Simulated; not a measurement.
# Angle-resolved view of the (100) face of bcc W (8-atom slab), part 3 of 3

Aim: the bands that angle-resolved photoemission would see on the (100) face of bcc W (8-atom slab), and the vacuum level. Spin–orbit coupling is left out of the bands unless a step names it.

What experiments report for this system:
- Band energy, fourth peak, energy below Fermi level (Ref. 1): 1.5 eV (field emission energy spectroscopy; clean tungsten facet, earlier experiment; seen only in Ref. 1; low-energy tail dominates there in Ref. 2; literature value, positive below Fermi level). Quoted in “Surface States and Resonances in Field Emission from Low Index Facets of Clean Tungsten”, 2001, arxiv:cond-mat/0105500.

DFT, PBEsol, plane-wave PAW, default files, scalar-relativistic.

So far, work function, upper face (eV): step 2 (relaxation) 4.20; step 3 (layer-resolved bands, DOS and potential) 4.20.

### 4. Core holes

System of this step: W. The cell holds 32 atoms: 32 W. Cell: a = 6.329 Å, b = 6.329 Å, c = 27.076 Å, α = 90.0°, β = 90.0°, γ = 90.0°. It derives from W. How the cell was made: stoichiometric; both faces alike. Regions: L1, 4 atoms (4 W); L2, 4 atoms (4 W); L3, 4 atoms (4 W); mid, 8 atoms (8 W); rest, 12 atoms (12 W). Vacuum lies along c.

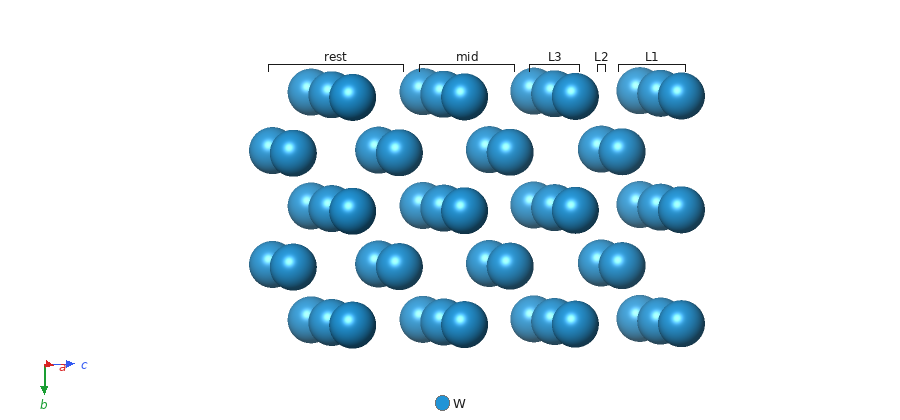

The cell of this step (tungsten blue). Some periodic images of atoms are drawn too.

XPS shifts tell sites apart. Each chosen atom gets a core hole in a self-consistent pass of its own, in a cell repeated 2×2×1 to part the hole from its images.

Input file input.yaml:

```yaml
crystal:
  lattice:
    - [6.32938, 0.0, 0.0]
    - [0.0, 6.32938, 0.0]
    - [0.0, 0.0, 27.076415]
  atoms:
    - { symbol: W_h, position: [0.5, 0.5, 0.6971298845] }
    - { symbol: W, position: [0.5, 1.0, 0.6971298845] }
    - { symbol: W, position: [1.0, 0.5, 0.6971298845] }
    - { symbol: W, position: [1.0, 1.0, 0.6971298845] }
    - { symbol: W_h, position: [0.25, 0.25, 0.6460293579] }
    - { symbol: W, position: [0.25, 0.75, 0.6460293579] }
    - { symbol: W, position: [0.75, 0.25, 0.6460293579] }
    - { symbol: W, position: [0.75, 0.75, 0.6460293579] }
    - { symbol: W_h, position: [0.5, 0.5, 0.5864165443] }
    - { symbol: W, position: [0.5, 1.0, 0.5864165443] }
    - { symbol: W, position: [1.0, 0.5, 0.5864165443] }
    - { symbol: W, position: [1.0, 1.0, 0.5864165443] }
    - { symbol: W_h, position: [0.25, 0.25, 0.529219987] }
    - { symbol: W, position: [0.25, 0.75, 0.529219987] }
    - { symbol: W, position: [0.75, 0.25, 0.529219987] }
    - { symbol: W, position: [0.75, 0.75, 0.529219987] }
    - { symbol: W, position: [0.5, 0.5, 0.470780013] }
    - { symbol: W, position: [0.5, 1.0, 0.470780013] }
    - { symbol: W, position: [1.0, 0.5, 0.470780013] }
    - { symbol: W, position: [1.0, 1.0, 0.470780013] }
    - { symbol: W, position: [0.25, 0.25, 0.4135834557] }
    - { symbol: W, position: [0.25, 0.75, 0.4135834557] }
    - { symbol: W, position: [0.75, 0.25, 0.4135834557] }
    - { symbol: W, position: [0.75, 0.75, 0.4135834557] }
    - { symbol: W, position: [0.5, 0.5, 0.3539706421] }
    - { symbol: W, position: [0.5, 1.0, 0.3539706421] }
    - { symbol: W, position: [1.0, 0.5, 0.3539706421] }
    - { symbol: W, position: [1.0, 1.0, 0.3539706421] }
    - { symbol: W, position: [0.25, 0.25, 0.3028701155] }
    - { symbol: W, position: [0.25, 0.75, 0.3028701155] }
    - { symbol: W, position: [0.75, 0.25, 0.3028701155] }
    - { symbol: W, position: [0.75, 0.75, 0.3028701155] }
kpoints:
  mp_grid: { grid: [6, 6, 1] }
scf:
  occupations: { method: fermi_dirac, width: 0.05 }
  n_extra_bands: 8
hamiltonian:
  xc: pbesol
  pseudopotentials: { kind: paw }
output:
  forces: true
  write_potential: true
  volumetric_format: []
  core_levels:
    shells: { W_h: "4f" }
    counted_from: fermi_level
    add_spin: always
```

Launch:

```bash
$ dft run input.yaml --threads 4 --pin off --max-ram 8192MiB --backend cpu --events-out ev --progress --plain --runs-dir out
```

Numbers of over 12 decimals in the logs are rounded to 6 here.

What it wrote:

```text
[...]
Crystal: 32 atoms, lattice volume = 1084.710 Å³
Basis set: ecut = 420 eV, 21263 PW (Γ), exchange–correlation on 90×90×384 points (8 copies of the dense FFT grid, shifted against one another)
Bands: 232, of which v1, the nominal top of the filled ones, is band 224 counted from 1 (223 counted from 0)
Symmetry: 2 space group operations
[...]
k-points: 13 of 36 (time reversal used)
[...]
SCF iter   1: F=—  HF=-328188.631196 eV  |F-HF|=—  |Δ(HF+E_count)|=         —  Δρ=6.15e-3  dr2=4.39e0  ethr=1.77e-3  ⟨swp⟩=9.4  Hψ=15579  notcnv=0
[...]
SCF iter   9: F=-328188.433290 eV  HF=-328188.433290 eV  |F-HF|=1.32e-8  |Δ(HF+E_count)|=   3.19e-8  Δρ=1.47e-6  dr2=4.74e-8  ethr=2.23e-11  ⟨swp⟩=12.5  Hψ=29280  notcnv=0
SCF 1 converged in 9 iterations: F = -328188.433290 eV  dr2 = 4.74e-8
[...]
── core hole 1/4: 4f of W_h 0 ──
── 4f of W_h 0: 31.739 eV over the cell without the hole, in 14 iterations ──
── core hole 2/4: 4f of W_h 4 ──
── 4f of W_h 4: 32.113 eV over the cell without the hole, in 14 iterations ──
── core hole 3/4: 4f of W_h 8 ──
── 4f of W_h 8: 32.199 eV over the cell without the hole, in 15 iterations ──
── core hole 4/4: 4f of W_h 12 ──
── 4f of W_h 12: 32.181 eV over the cell without the hole, in 14 iterations ──
SCF converged after 9 iterations
Free energy (F): -328188.433290 eV
[...]
Internal energy: -328188.237858 eV  (E = F + TS)
E sigma→0 (E₀):  -328188.335574 eV
Entropy (-TS):   -0.195432 eV (-6.107 meV/atom)
Fermi energy:    8.256457 eV
[...]
--- Forces (eV/Å), atoms counted from 1 ---
  atom   1  W_h    -0.00000003    -0.00000003     0.06415058
  atom   2  W       0.00000005     0.00000003     0.06415483
  atom   3  W       0.00000003     0.00000005     0.06415483
  atom   4  W      -0.00000007    -0.00000007     0.06415536
  atom   5  W_h     0.00000172     0.00000172    -0.05596008
  atom   6  W       0.00000164    -0.00000162    -0.05596018
  atom   7  W      -0.00000162     0.00000164    -0.05596018
  atom   8  W      -0.00000158    -0.00000158    -0.05596005
  atom   9  W_h    -0.00000002    -0.00000002    -0.01125987
  atom  10  W       0.00000000     0.00000001    -0.01126425
  atom  11  W       0.00000001     0.00000000    -0.01126425
  atom  12  W      -0.00000000    -0.00000000    -0.01126232
  atom  13  W_h     0.00000047     0.00000047     0.03085356
  atom  14  W       0.00000046    -0.00000041     0.03085361
  atom  15  W      -0.00000041     0.00000046     0.03085361
  atom  16  W      -0.00000041    -0.00000041     0.03085362
  atom  17  W      -0.00000005    -0.00000005    -0.03085341
  atom  18  W      -0.00000005     0.00000004    -0.03085259
  atom  19  W       0.00000004    -0.00000005    -0.03085259
  atom  20  W       0.00000005     0.00000005    -0.03085326
  atom  21  W       0.00000100     0.00000100     0.01126237
  atom  22  W       0.00000100    -0.00000096     0.01126235
  atom  23  W      -0.00000096     0.00000100     0.01126235
  atom  24  W      -0.00000094    -0.00000094     0.01126229
  atom  25  W      -0.00000008    -0.00000008     0.05596499
  atom  26  W      -0.00000005     0.00000005     0.05596534
  atom  27  W       0.00000005    -0.00000005     0.05596534
  atom  28  W       0.00000000     0.00000000     0.05596432
  atom  29  W       0.00000084     0.00000084    -0.06415475
  atom  30  W       0.00000081    -0.00000078    -0.06415465
  atom  31  W      -0.00000078     0.00000081    -0.06415465
  atom  32  W      -0.00000073    -0.00000073    -0.06415480
  max |Σ_I F_I| component: 1.74e-5 eV/Å
--- Band table (eV; the first three rows and the last of 13) ---
  k-point 0: bands = [... 220 lower, 8.1384, 8.1384, 8.1771, 8.1771, 8.2790, 8.5453, 8.5453, 8.6810, ... 4 higher]
  k-point 1: bands = [... 220 lower, 8.1056, 8.1056, 8.2861, 8.3657, 8.4479, 8.4480, 8.5469, 8.5469, ... 4 higher]
  k-point 2: bands = [... 220 lower, 8.1522, 8.3524, 8.3632, 8.4361, 8.4361, 8.4442, 8.4442, 8.5189, ... 4 higher]
  k-point 12: bands = [... 220 lower, 8.0880, 8.0880, 8.0880, 8.0880, 8.0881, 8.0881, 8.0881, 8.0881, ... 4 higher]
--- Core levels from the Fermi level (as output.core_levels.counted_from types it; a hole's nearest image at 6.3 Å) ---
  the holes have spin, as output.core_levels.add_spin types it
  atom         alike  shell      binding/eV   shift/eV difference/eV images/eV   SCF
  W_h 0            1     4f          31.739     +0.000        31.739         –    14
  W_h 4            1     4f          32.113     +0.374        32.113         –    14
  W_h 8            1     4f          32.199     +0.460        32.199         –    15
  W_h 12           1     4f          32.181     +0.442        32.181         –    14
  the dataset of W_h with a 4f hole: scattering error 0.074 eV; outside its bounds: its channels together can move a line by 0.076 eV; free atom: scalar-relativistic, large and small components
  the two lines of W_h's 4f: 4f5/2 +1.218 eV and 4f7/2 -0.914 eV off its levels, 3 : 4 in strength
```

The job ended after 23 min (4 threads of Intel Xeon at 2.80GHz (Skylake/Cascade Lake), shared host; peak memory 7.6 GiB; 86 min of CPU time).

Numbers from this step:

| Item | Value |
| --- | --- |
| free energy | -328188.4333 eV |
| energy at zero smearing | -328188.3356 eV |
| smearing term TS | 0.1954 eV |
| Fermi energy | 8.256 eV |
| symmetry operations | 2 |

Levels are total-energy differences with one electron taken from the core. The electron goes to the Fermi level, so the difference is a binding energy from E_F. The hole's nearest image is 6.3 Å away.

| atom | region | shell | level (eV) | shift (eV) | j lines (eV) | doubts |
| --- | --- | --- | --- | --- | --- | --- |
| W1 | layer 1 | 4f | 31.74 | -0.44 | 32.96 / 30.82 | dataset error 0.07 eV |
| W5 | layer 2 | 4f | 32.11 | -0.07 | 33.33 / 31.20 | dataset error 0.07 eV |
| W9 | layer 3 | 4f | 32.20 | +0.02 | 33.42 / 31.28 | dataset error 0.07 eV |
| W13 | middle | 4f | 32.18 | +0.00 | 33.40 / 31.27 | dataset error 0.07 eV |

Levels of p, d and f shells are means over their two j lines, weighted by degeneracy; the splitting comes from the atom's own solve. Shifts count from the last listed atom of each element.

The intensity has structure finer than the step of the table below, so its rows give means over 0.25 eV, whole bins alone (the curve runs from 29.3 to 34.9 eV). Peaks (eV: height): 31.244: 100, 33.373: 74.9.

The W 4f lines of the listed atoms alone (other atoms of the cell aren't counted), as Gaussians 0.3 eV wide, no depth weighting. Table of intensity by W 4f level; means over each step:

```csv
W 4f level (eV),intensity (%)
30.25,0.00971
30.50,2.64
30.75,26.6
31.00,37.9
31.25,87.1
31.50,23.0
31.75,0.312
32.00,1.3e-4
32.25,0
32.50,0.156
32.75,8.53
33.00,24.2
33.25,48.1
33.50,48.9
33.75,3.39
34.00,0.00977
```

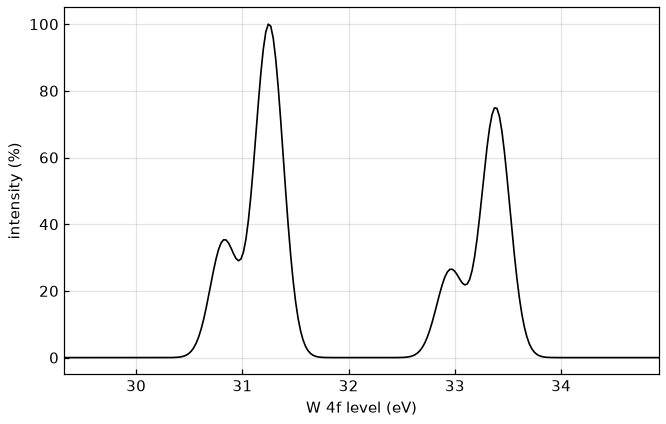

Intensity against W 4f level.

### 5. Results

* work function: 4.20 eV
* states held at the top: -0.22 eV at Γ (49 % on each face); -0.23 eV at Γ (49 % on each face)
* W 5d centre of the filled part above −10 eV, from the plotted curve, middle: -3.03 eV
* W 5d centre of the filled part above −10 eV, from the plotted curve, layer 1: -2.03 eV
* W 5d centre of the filled part above −10 eV, from the plotted curve, layer 3: -3.06 eV
* W core shifts among the listed atoms, from the last listed one: -0.44 to +0.02 eV

In words: The Fermi level of the (100) face of bcc W (8-atom slab) lies 4.20 eV below the vacuum. 2 levels of weight over 0.3 between −3.0 and 1.3 eV at the labelled points keep to the outer layers (over 36 % in the top region, under 6 % in the middle), as surface states do (in so thin a slab a quantum-well level with a node in the middle can look the same); of these the nearest to the zero is at -0.22 eV (Γ). Core shifts: W -0.44 to +0.02 eV. Among the sites run, the most bound W 4f level is that of W9 (layer 3), bonded to 14 W; the least bound, 0.46 eV shallower, that of W1 (layer 1), bonded to 9 W. At 21.2 eV the valence spectrum has its highest listed peaks within 10.7 eV at 0.4 eV (W 5d), 2.1 eV (W 5d), 3.0 eV (W 5d) and 4.2 eV (W 5d). At 1486.7 eV the valence spectrum has its highest listed peaks within 10.7 eV at 0.4 eV (W 5d), 2.1 eV (W 5d), 3.0 eV (W 5d) and 4.2 eV (W 5d). The shell named is the one with most of the intensity, cross sections included, not always the one with most states there. In the main run, from 1486.7 eV towards hard X-rays the W 6s share grows by 10 points, as its cross section falls more slowly with photon energy than those of the shells it gains on. No difference from the measured values is worked out, since they weren't matched one to one with these outputs. Small or evenly spaced maxima in the DOS and spectra can be ripples of the k-mesh or the slab's few quantum-well levels. Spin–orbit coupling is left out, which matters for the heavy atoms here. The slab's own atoms span 10.7 Å, so bulk bands appear as a few quantum-well levels, and states of the two faces can mix.

[Logs are printed without paths, hosts, clocks, repeated set-up lines and the standing remarks that a program may print on its own settings, such as how far it seeks lower states.]

[Hosts, paths, dates, database ids (printed as entryN), source tags and the programs' standing remarks are cut or masked in the printed files.]

[Maps of the electrostatic potential energy from the program leave out the sawtooth potential of an applied field or a dipole correction, so their vacuum need not be flat; work functions include it.]
